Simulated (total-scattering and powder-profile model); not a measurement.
# A simulated diffractometer scan of Bi₂S₂O

Bi₂S₂O (space group P4/nmm, No. 129), with a = 3.954 Å and c = 14.051 Å (computed by DFT). The scan is simulated, not measured: kinematic lines for Cu Kα₁ radiation, an instrument's peak width, crystallites of 60 nm, a background and counting noise; each point is the mean of five steps.

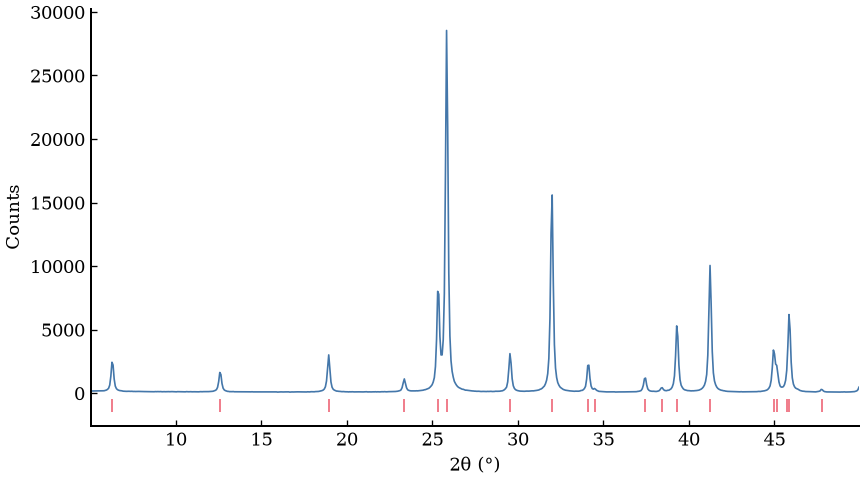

The ticks mark the lines that reach 0.4 % of the strongest. Of the 15 that reach 3 % of the strongest, 14 form maxima of their own and one merges with a neighbour. The highest peak, at 25.84°, is (102) with d = 3.446 Å.
